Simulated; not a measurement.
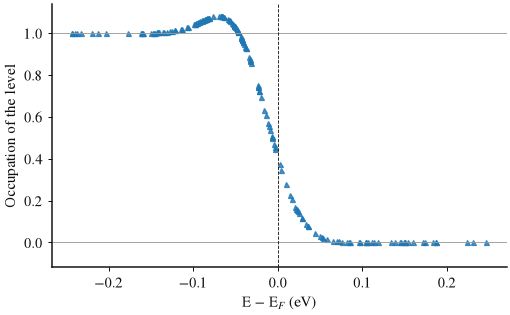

Occupations of the one-electron levels of the k mesh against their energy, from a run on PrHg, space group Pm-3m (No. 221), 2 atoms in the cell, with the program.

**Which smearing scheme was used (Fermi-Dirac, Gaussian, Methfessel-Paxton or cold), and about what width?**

cold (Marzari-Vanderbilt) smearing with a width of 0.05 eV. The occupations overshoot 1 below the Fermi level (up to 1.08) but never turn negative, and they are not symmetric about it.

Time and hardware: the run behind this (2 atoms in its input) took 82 s on one thread (processor not recorded). The program was a development build.
